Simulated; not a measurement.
## C₂₀O: geometry relaxation (part 1 of 2)

- system: C₂₀O (slab, 21 atoms in the cell)
- method: DFT PBE, scalar-relativistic, plane waves, PAW, PAW set soft_1, no spin polarisation

The structure derives from a Materials Project entry. The input holds or restrains some coordinates. Figures and captions count atoms from 1; the log counts them from 0 in places.

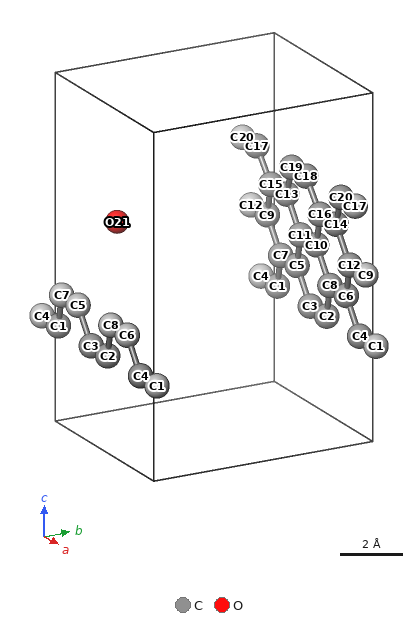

**Figure 1.** The input geometry (ball-and-stick view of the cell of the calculation, with the vacuum cut short, seen slightly off an axis; neighbours outside the cell are drawn fainter; atoms are numbered from 1 in the order of the input).

The input
```yaml
crystal:
  lattice:
    - [8.5436715405, 0.0, 0.0]
    - [-2.1359178851, 8.6110540208, 0.0]
    - [0.0, 0.0, 20.2788032239]
  atoms:
    - { symbol: C, position: [0.0782061927, 0.9794914374, 0.197250299] }
    - { symbol: C, position: [0.5782061927, 0.9794914374, 0.197250299] }
    - { symbol: C, position: [0.411539526, 0.9794914374, 0.197250299] }
    - { symbol: C, position: [0.911539526, 0.9794914374, 0.197250299] }
    - { symbol: C, position: [0.3230790521, 0.9589828748, 0.2574344206] }
    - { symbol: C, position: [0.823079052, 0.9589828748, 0.2574344206] }
    - { symbol: C, position: [0.1564123854, 0.9589828748, 0.2574344206] }
    - { symbol: C, position: [0.6564123854, 0.9589828748, 0.2574344206] }
    - { symbol: C, position: [0.0669022322, 0.9383832545, 0.3175270258] }
    - { symbol: C, position: [0.5669022322, 0.9383832545, 0.3175270258] }
    - { symbol: C, position: [0.4022890672, 0.9383830569, 0.3175270292] }
    - { symbol: C, position: [0.9022890672, 0.9383830569, 0.3175270292] }
    - { symbol: C, position: [0.3111132839, 0.9176696404, 0.3778998177] }
    - { symbol: C, position: [0.8111132839, 0.9176696404, 0.3778998177] }
    - { symbol: C, position: [0.1477212297, 0.9176696493, 0.3778997293] }
    - { symbol: C, position: [0.6477212297, 0.9176696493, 0.3778997293] }
    - { symbol: C, position: [0.0473700365, 0.898797004, 0.4329048735] }
    - { symbol: C, position: [0.5473700365, 0.898797004, 0.4329048735] }
    - { symbol: C, position: [0.4020265048, 0.8987962851, 0.4329053903] }
    - { symbol: C, position: [0.9020265048, 0.8987962851, 0.4329053903] }
    - { symbol: O, position: [0.2973700365, 1.148797004, 0.3812094968] }
basis:
  ecutwfc: 420
kpoints:
  mp_grid: { grid: [4, 3, 1] }
hamiltonian:
  xc: pbe
  pseudopotentials: { kind: paw, paw: { folder: soft_1 } }
scf:
  occupations: { method: gaussian, width: 0.1 }
output:
  forces: true
  eigenvalues: true
relax:
  adjacent_minimum: "off"
  f_tol: 0.025
  max_steps: 16
  constraints:
    - { sites: [0, 1, 2, 3, 4, 5, 6, 7, 8, 9, 10, 11, 12, 13, 14, 15, 16, 17, 18, 19] }
    - { sites: [20], fix: xy }
efield:
  axis: 3
  dipole_correction: true
  ramp_width: 0.04
```

Run as:
```bash
dft run input.yaml --threads 4 --pin off --max-ram 12288MiB --backend cpu --events-out ev --progress --plain --runs-dir out
```

Log
```
Engine: dft, aarch64-unknown-linux-gnu
Pseudopotentials: kind: paw
Pseudopotential: C, paw, valence charge 4, recommended cutoff 420 eV (normal), [file]
Pseudopotential: O, paw, valence charge 6, recommended cutoff 420 eV (normal), [file]
Functional definition: PBE
  parameter kappa = 0.804
  parameter beta = 0.06672455060314922
  exchange = pbe_x(kappa = kappa, mu = beta*pi^2/3)
  correlation = pbe_c(beta = beta)
Crystal: 21 atoms, lattice volume = 1491.912 Å³
Basis set: ecut = 420 eV, 29123 PW (Γ), exchange–correlation on 120×120×288 points (8 copies of the dense FFT grid, shifted against one another)
Bands: 64, of which v1, the nominal top of the filled ones, is band 43 counted from 1 (42 counted from 0)
Symmetry: 1 space group operations
Space group: P1 (ITA 1), of the structure as read, at distance tolerance 1.1e-4 Å
k-points: 7 of 12 (time reversal used)
Non-local potential: C, projectors of the file, l = 0: 2, l = 1: 2, l = 2: 1
Non-local potential: O, projectors of the file, l = 0: 2, l = 1: 2, l = 2: 1
PAW form: soft (Blöchl's): semilocal exchange-correlation on the pseudo side does not see the compensation charge
PAW one-centre angular grid: C, 110 points (default); XC on 64 Gauss nodes
PAW one-centre angular grid: O, 110 points (default); XC on 64 Gauss nodes
Initial density: superposition of atomic densities (neutral atoms: chi_scale 0, normalization atom)
Initial wavefunctions: pseudopotential atomic-orbital guess
Functional: x = pbe(κ = 0.804, μ = 0.2195149727645171), c = pbe(β = 0.06672455060314922)
SCF iter   1: F=—  HF=-5573.719058 eV  |F-HF|=—  |Δ(HF+E_count)|=         —  Δρ=4.81e-2  dr2=3.27e1  ethr=3.10e-3  p=0.000 e·Å  D=1.30e-7 V/Å  ΔV_dip=-0.00 eV  dr2_dipole=1.59e-1  V_vac-E_F(+/−)=8.67/8.67 eV  ⟨swp⟩=13.7  Hψ=3014  notcnv=0  defer=41
efield: sawtooth ramp at fractional position 0.7951 (placed from the atoms, in the widest stretch of the axis that holds none; the zero of the levels goes with the place), width 0.0400; the density the first Hamiltonian is built on has a dipole p = 0.000 e·Å; the dipole correction subtracts the counter field D = 1.30e-7 V/Å, which shifts the + side's vacuum level by -0.00 eV against the − side's; the planar-averaged density in the ramp window peaks in size at 2.4e-7 e/Å³
preconditioner: auto → Resta (q_TF=auto, 1.696 Å⁻¹)  ε∞=1.4  [insulator: Δε(μ)=0.644 eV  Ē_g=13.168 eV  σ=0.100 eV  W_gap=1.00  n_scr=118 (ndim 8)  ℏωp=8.7 eV  f_vac=0.770  D(μ)=0.00/eV (n_scr^D=0)  ε∞_Penn≈1.4  vacuum switching on, ρ_ref=1.3e-2 e/Å³]
SCF iter   2: F=—  HF=-5575.054679 eV  |F-HF|=—  |Δ(HF+E_count)|=    1.34e0  Δρ=7.65e-2  dr2=2.13e2  ethr=3.10e-3  p=-0.709 e·Å  D=-8.60e-2 V/Å  ΔV_dip=1.74 eV  dr2_dipole=1.84e1  V_vac-E_F(+/−)=6.64/4.89 eV  ⟨swp⟩=3.0  Hψ=1016  notcnv=0  defer=87  recentre
SCF iter   3: F=—  HF=-5573.690300 eV  |F-HF|=—  |Δ(HF+E_count)|=    1.36e0  Δρ=5.17e-2  dr2=9.84e1  ethr=3.10e-3  p=0.970 e·Å  D=1.18e-1 V/Å  ΔV_dip=-2.39 eV  dr2_dipole=1.36e1  V_vac-E_F(+/−)=5.98/8.37 eV  ⟨swp⟩=3.7  Hψ=1044  notcnv=0  defer=98
SCF iter   4: F=—  HF=-5565.899104 eV  |F-HF|=—  |Δ(HF+E_count)|=    7.79e0  Δρ=3.50e-2  dr2=2.73e1  ethr=3.10e-3  p=-0.178 e·Å  D=-2.16e-2 V/Å  ΔV_dip=0.44 eV  dr2_dipole=2.61e-2  V_vac-E_F(+/−)=7.52/7.08 eV  ⟨swp⟩=3.0  Hψ=896  notcnv=0  defer=79
SCF iter   5: F=—  HF=-5563.486098 eV  |F-HF|=—  |Δ(HF+E_count)|=    2.41e0  Δρ=2.42e-2  dr2=1.69e1  ethr=3.10e-3  p=0.140 e·Å  D=1.69e-2 V/Å  ΔV_dip=-0.34 eV  dr2_dipole=3.23e-1  V_vac-E_F(+/−)=6.32/6.67 eV  ⟨swp⟩=2.0  Hψ=849  notcnv=0  defer=109
SCF iter   6: F=—  HF=-5561.600222 eV  |F-HF|=—  |Δ(HF+E_count)|=    1.89e0  Δρ=8.19e-3  dr2=1.04e0  ethr=3.10e-3  p=0.206 e·Å  D=2.50e-2 V/Å  ΔV_dip=-0.51 eV  dr2_dipole=9.57e-2  V_vac-E_F(+/−)=5.80/6.31 eV  ⟨swp⟩=2.4  Hψ=690  notcnv=0  defer=111
SCF iter   7: F=—  HF=-5561.625799 eV  |F-HF|=—  |Δ(HF+E_count)|=   2.56e-2  Δρ=8.60e-3  dr2=2.13e0  ethr=1.21e-3  p=0.095 e·Å  D=1.15e-2 V/Å  ΔV_dip=-0.23 eV  dr2_dipole=6.44e-2  V_vac-E_F(+/−)=6.05/6.29 eV  ⟨swp⟩=2.4  Hψ=607  notcnv=0  defer=91
SCF iter   8: F=—  HF=-5561.557760 eV  |F-HF|=—  |Δ(HF+E_count)|=   6.80e-2  Δρ=7.36e-3  dr2=1.61e0  ethr=1.21e-3  p=0.009 e·Å  D=1.08e-3 V/Å  ΔV_dip=-0.02 eV  dr2_dipole=1.10e-2  V_vac-E_F(+/−)=6.24/6.27 eV  ⟨swp⟩=2.0  Hψ=482  notcnv=0  defer=91
SCF iter   9: F=—  HF=-5561.474044 eV  |F-HF|=—  |Δ(HF+E_count)|=   8.37e-2  Δρ=5.69e-3  dr2=1.12e0  ethr=1.21e-3  p=0.012 e·Å  D=1.47e-3 V/Å  ΔV_dip=-0.03 eV  dr2_dipole=1.04e-1  V_vac-E_F(+/−)=6.08/6.10 eV  ⟨swp⟩=2.0  Hψ=386  notcnv=0  defer=91
SCF iter  10: F=—  HF=-5561.446052 eV  |F-HF|=—  |Δ(HF+E_count)|=   2.80e-2  Δρ=1.25e-3  dr2=2.54e-2  ethr=1.21e-3  p=0.044 e·Å  D=5.31e-3 V/Å  ΔV_dip=-0.11 eV  dr2_dipole=5.05e-3  V_vac-E_F(+/−)=6.11/6.21 eV  ⟨swp⟩=1.0  Hψ=518  notcnv=0  defer=91
SCF iter  11: F=—  HF=-5561.446327 eV  |F-HF|=—  |Δ(HF+E_count)|=   2.75e-4  Δρ=2.21e-3  dr2=2.65e-2  ethr=2.96e-5  p=0.083 e·Å  D=1.01e-2 V/Å  ΔV_dip=-0.20 eV  dr2_dipole=1.98e-4  V_vac-E_F(+/−)=6.06/6.26 eV  ⟨swp⟩=2.0  Hψ=625  notcnv=0  defer=91
SCF iter  12: F=—  HF=-5561.442463 eV  |F-HF|=—  |Δ(HF+E_count)|=   3.86e-3  Δρ=9.14e-4  dr2=3.99e-3  ethr=2.96e-5  p=0.088 e·Å  D=1.07e-2 V/Å  ΔV_dip=-0.22 eV  dr2_dipole=7.58e-7  V_vac-E_F(+/−)=6.05/6.26 eV  ⟨swp⟩=1.0  Hψ=357  notcnv=0  defer=91
SCF iter  13: F=—  HF=-5561.441919 eV  |F-HF|=—  |Δ(HF+E_count)|=   5.44e-4  Δρ=3.37e-4  dr2=3.17e-3  ethr=4.64e-6  p=0.091 e·Å  D=1.10e-2 V/Å  ΔV_dip=-0.22 eV  dr2_dipole=1.13e-4  V_vac-E_F(+/−)=6.04/6.26 eV  ⟨swp⟩=2.9  Hψ=613  notcnv=0  defer=91
SCF iter  14: F=—  HF=-5561.441685 eV  |F-HF|=—  |Δ(HF+E_count)|=   2.34e-4  Δρ=1.51e-4  dr2=4.74e-4  ethr=3.69e-6  p=0.088 e·Å  D=1.07e-2 V/Å  ΔV_dip=-0.22 eV  dr2_dipole=1.58e-5  V_vac-E_F(+/−)=6.04/6.26 eV  ⟨swp⟩=1.6  Hψ=382  notcnv=0  defer=91
SCF iter  15: F=—  HF=-5561.441668 eV  |F-HF|=—  |Δ(HF+E_count)|=   1.68e-5  Δρ=9.64e-5  dr2=1.29e-4  ethr=5.51e-7  p=0.088 e·Å  D=1.07e-2 V/Å  ΔV_dip=-0.22 eV  dr2_dipole=6.16e-7  V_vac-E_F(+/−)=6.04/6.26 eV  ⟨swp⟩=1.6  Hψ=411  notcnv=0  defer=91
SCF iter  16: F=—  HF=-5561.441663 eV  |F-HF|=—  |Δ(HF+E_count)|=   4.45e-6  Δρ=5.66e-5  dr2=5.28e-5  ethr=1.50e-7  p=0.088 e·Å  D=1.07e-2 V/Å  ΔV_dip=-0.22 eV  dr2_dipole=2.29e-7  V_vac-E_F(+/−)=6.04/6.26 eV  ⟨swp⟩=1.3  Hψ=361  notcnv=0  defer=91
SCF iter  17: F=—  HF=-5561.441662 eV  |F-HF|=—  |Δ(HF+E_count)|=   1.36e-6  Δρ=2.69e-5  dr2=1.94e-5  ethr=6.14e-8  p=0.089 e·Å  D=1.08e-2 V/Å  ΔV_dip=-0.22 eV  dr2_dipole=1.10e-6  V_vac-E_F(+/−)=6.04/6.26 eV  ⟨swp⟩=1.0  Hψ=357  notcnv=0  defer=91
SCF iter  18: F=-5561.441653 eV  HF=-5561.441662 eV  |F-HF|=9.02e-6  |Δ(HF+E_count)|=   2.80e-7  Δρ=1.73e-5  dr2=9.25e-6  ethr=1.82e-8  p=0.089 e·Å  D=1.07e-2 V/Å  ΔV_dip=-0.22 eV  dr2_dipole=5.62e-7  V_vac-E_F(+/−)=6.04/6.26 eV  ⟨swp⟩=31.0  Hψ=3398  notcnv=0
SCF 1 converged in 18 iterations: F = -5561.441653 eV  dr2 = 9.25e-6
  greatest PAW one-centre occupation: 0.885 electrons in one spin orbital (limit 2), on the O atom at site 20 (counted from 0), in its partial waves of l = 0
relax step   1: F+E_penalty+E_count = -5561.44165260 eV  Δ(F+E_penalty+E_count) = +0.000e0 eV  max|allowed force component| = 2.194e-1 eV/Å  Δτ_max = 0.0000 Å  (18 SCF iters, dr2 threshold 1.56e-5 eV, accepted)
Initial density: handed on by an earlier stage of this run
Initial wavefunctions: those handed on with the density
iter 1 solved again at ethr=8.74e-5 eV; its pass at ethr=3.10e-3 eV (dr2=7.51e-2 eV) is discarded
SCF iter   1: F=—  HF=-5561.458027 eV  |F-HF|=—  |Δ(HF+E_count)|=         —  Δρ=4.71e-3  dr2=7.30e-2  ethr=8.74e-5  p=0.089 e·Å  D=1.07e-2 V/Å  ΔV_dip=-0.22 eV  dr2_dipole=2.01e-4  V_vac-E_F(+/−)=6.05/6.26 eV  ⟨swp⟩=1.0  Hψ=1141  notcnv=0  defer=86
efield: sawtooth ramp at fractional position 0.7951 (handed on by an earlier solve), width 0.0400; the density the first Hamiltonian is built on has a dipole p = 0.089 e·Å; the dipole correction subtracts the counter field D = 1.07e-2 V/Å, which shifts the + side's vacuum level by -0.22 eV against the − side's; the planar-averaged density in the ramp window peaks in size at 3.9e-7 e/Å³
preconditioner: auto → LDOS  [metal: Δε(μ)=0.080 eV  Ē_g=12.075 eV  σ=0.100 eV  W_gap=0.39  n_scr=118 (ndim 8)  ℏωp=8.9 eV  f_vac=0.789  D(μ)=9.09/eV (n_scr^D=32)  β→1.0]
SCF iter   2: F=—  HF=-5561.459784 eV  |F-HF|=—  |Δ(HF+E_count)|=   1.76e-3  Δρ=2.96e-3  dr2=3.96e-2  ethr=8.49e-5  p=0.071 e·Å  D=8.63e-3 V/Å  ΔV_dip=-0.17 eV  dr2_dipole=1.97e-5  V_vac-E_F(+/−)=6.09/6.26 eV  ⟨swp⟩=2.0  Hψ=637  notcnv=0  defer=86
SCF iter   3: F=—  HF=-5561.456543 eV  |F-HF|=—  |Δ(HF+E_count)|=   3.24e-3  Δρ=1.97e-3  dr2=2.81e-2  ethr=4.61e-5  p=0.071 e·Å  D=8.65e-3 V/Å  ΔV_dip=-0.18 eV  dr2_dipole=3.34e-4  V_vac-E_F(+/−)=6.07/6.24 eV  ⟨swp⟩=2.0  Hψ=629  notcnv=0  defer=86
SCF iter   4: F=—  HF=-5561.454565 eV  |F-HF|=—  |Δ(HF+E_count)|=   1.98e-3  Δρ=1.00e-3  dr2=7.09e-3  ethr=3.27e-5  p=0.070 e·Å  D=8.48e-3 V/Å  ΔV_dip=-0.17 eV  dr2_dipole=4.34e-5  V_vac-E_F(+/−)=6.08/6.25 eV  ⟨swp⟩=1.0  Hψ=357  notcnv=0  defer=86
SCF iter   5: F=—  HF=-5561.454085 eV  |F-HF|=—  |Δ(HF+E_count)|=   4.80e-4  Δρ=3.03e-4  dr2=8.78e-4  ethr=8.25e-6  p=0.068 e·Å  D=8.26e-3 V/Å  ΔV_dip=-0.17 eV  dr2_dipole=3.86e-7  V_vac-E_F(+/−)=6.09/6.26 eV  ⟨swp⟩=1.3  Hψ=359  notcnv=0  defer=86
SCF iter   6: F=—  HF=-5561.454060 eV  |F-HF|=—  |Δ(HF+E_count)|=   2.42e-5  Δρ=7.35e-5  dr2=7.88e-5  ethr=1.02e-6  p=0.067 e·Å  D=8.11e-3 V/Å  ΔV_dip=-0.16 eV  dr2_dipole=9.57e-7  V_vac-E_F(+/−)=6.10/6.26 eV  ⟨swp⟩=2.0  Hψ=371  notcnv=0  defer=86
SCF iter   7: F=—  HF=-5561.454177 eV  |F-HF|=—  |Δ(HF+E_count)|=   1.17e-4  Δρ=2.75e-5  dr2=1.60e-5  ethr=9.16e-8  p=0.066 e·Å  D=8.00e-3 V/Å  ΔV_dip=-0.16 eV  dr2_dipole=1.90e-7  V_vac-E_F(+/−)=6.10/6.26 eV  ⟨swp⟩=2.3  Hψ=554  notcnv=0  defer=86
SCF iter   8: F=-5561.454194 eV  HF=-5561.454190 eV  |F-HF|=3.55e-6  |Δ(HF+E_count)|=   1.32e-5  Δρ=1.00e-5  dr2=1.38e-6  ethr=3.50e-9  p=0.065 e·Å  D=7.92e-3 V/Å  ΔV_dip=-0.16 eV  dr2_dipole=7.91e-9  V_vac-E_F(+/−)=6.10/6.26 eV  ⟨swp⟩=17.9  Hψ=2479  notcnv=0
SCF 2 converged in 8 iterations: F = -5561.454194 eV  dr2 = 1.38e-6
relax step   2: F+E_penalty+E_count = -5561.45419371 eV  Δ(F+E_penalty+E_count) = -1.254e-2 eV  max|allowed force component| = 3.717e-3 eV/Å  Δτ_max = 0.1185 Å  (8 SCF iters, dr2 threshold 3.01e-6 eV, accepted)
iter 1 solved again at ethr=1.59e-9 eV; its pass at ethr=3.10e-3 eV (dr2=1.37e-6 eV) is discarded
SCF iter   1: F=—  HF=-5561.454205 eV  |F-HF|=—  |Δ(HF+E_count)|=         —  Δρ=9.97e-6  dr2=1.36e-6  ethr=1.59e-9  p=0.065 e·Å  D=7.92e-3 V/Å  ΔV_dip=-0.16 eV  dr2_dipole=9.01e-9  V_vac-E_F(+/−)=6.10/6.26 eV  ⟨swp⟩=1.0  Hψ=1092  notcnv=0
efield: sawtooth ramp at fractional position 0.7951 (handed on by an earlier solve), width 0.0400; the density the first Hamiltonian is built on has a dipole p = 0.065 e·Å; the dipole correction subtracts the counter field D = 7.92e-3 V/Å, which shifts the + side's vacuum level by -0.16 eV against the − side's; the planar-averaged density in the ramp window peaks in size at 4.3e-7 e/Å³
preconditioner: auto → LDOS  [metal: Δε(μ)=0.083 eV  Ē_g=12.078 eV  σ=0.100 eV  W_gap=0.38  n_scr=118 (ndim 8)  ℏωp=8.9 eV  f_vac=0.789  D(μ)=9.61/eV (n_scr^D=32)  β→1.0]
SCF iter   2: F=—  HF=-5561.454194 eV  |F-HF|=—  |Δ(HF+E_count)|=   1.08e-5  Δρ=1.13e-5  dr2=1.01e-6  ethr=1.58e-9  p=0.065 e·Å  D=7.91e-3 V/Å  ΔV_dip=-0.16 eV  dr2_dipole=6.35e-10  V_vac-E_F(+/−)=6.10/6.26 eV  ⟨swp⟩=2.0  Hψ=625  notcnv=0
SCF iter   3: F=—  HF=-5561.454194 eV  |F-HF|=—  |Δ(HF+E_count)|=   1.22e-7  Δρ=9.26e-6  dr2=5.57e-7  ethr=1.18e-9  p=0.065 e·Å  D=7.91e-3 V/Å  ΔV_dip=-0.16 eV  dr2_dipole=1.33e-11  V_vac-E_F(+/−)=6.10/6.26 eV  ⟨swp⟩=2.3  Hψ=577  notcnv=0
SCF iter   4: F=—  HF=-5561.454194 eV  |F-HF|=—  |Δ(HF+E_count)|=   2.43e-7  Δρ=2.69e-6  dr2=1.41e-7  ethr=6.47e-10  p=0.065 e·Å  D=7.91e-3 V/Å  ΔV_dip=-0.16 eV  dr2_dipole=2.12e-9  V_vac-E_F(+/−)=6.10/6.26 eV  ⟨swp⟩=1.0  Hψ=357  notcnv=0
iter 5 did not close the SCF: its close was put off until two iterations running show no level that it waits for move by more than its bar (scf_convergence_deferred on its scf_iter line)
SCF iter   5: F=-5561.454194 eV  HF=-5561.454194 eV  |F-HF|=1.54e-7  |Δ(HF+E_count)|=   2.17e-8  Δρ=1.46e-6  dr2=5.50e-8  ethr=1.16e-10  p=0.065 e·Å  D=7.90e-3 V/Å  ΔV_dip=-0.16 eV  dr2_dipole=1.73e-9  V_vac-E_F(+/−)=6.10/6.26 eV  ⟨swp⟩=15.4  Hψ=1827  notcnv=0
iter 6 did not close the SCF: its close was put off until two iterations running show no level that it waits for move by more than its bar (scf_convergence_deferred on its scf_iter line)
SCF iter   6: F=-5561.454194 eV  HF=-5561.454194 eV  |F-HF|=3.31e-8  |Δ(HF+E_count)|=   1.65e-7  Δρ=8.72e-7  dr2=9.98e-9  ethr=6.39e-11  p=0.065 e·Å  D=7.90e-3 V/Å  ΔV_dip=-0.16 eV  dr2_dipole=9.14e-11  V_vac-E_F(+/−)=6.10/6.26 eV  ⟨swp⟩=7.6  Hψ=1521  notcnv=0
SCF iter   7: F=-5561.454195 eV  HF=-5561.454194 eV  |F-HF|=8.05e-9  |Δ(HF+E_count)|=   3.16e-8  Δρ=2.94e-7  dr2=1.11e-9  ethr=1.16e-11  p=0.065 e·Å  D=7.90e-3 V/Å  ΔV_dip=-0.16 eV  dr2_dipole=1.12e-11  V_vac-E_F(+/−)=6.10/6.26 eV  ⟨swp⟩=9.0  Hψ=1504  notcnv=0
SCF 3 converged in 7 iterations: F = -5561.454195 eV  dr2 = 1.11e-9
relax step   3: F+E_penalty+E_count = -5561.45419450 eV  Δ(F+E_penalty+E_count) = -7.861e-7 eV  max|allowed force component| = 3.781e-3 eV/Å  Δτ_max = 0.0000 Å  (7 SCF iters, accepted)
```

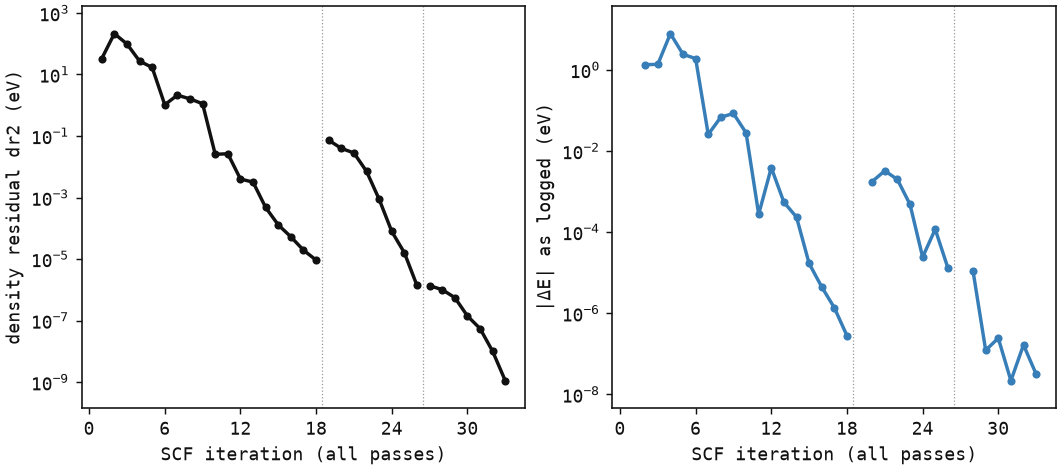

**Figure 2.** Convergence of the self-consistent field: density residual dr2 and size of the energy change against the SCF iteration. The dotted lines part the SCF passes of the relaxation: geometry steps, rejected trials and re-solves on a re-selected basis. The passes take 18, 8 and 7 iterations.

The PBE relaxation behind this (21 atoms in its input) took 70 s (wall time) on 4 threads of Arm Neoverse V1, with a peak memory of 2.3 GiB. The host was shared, so the time is rough. The program was a development build.
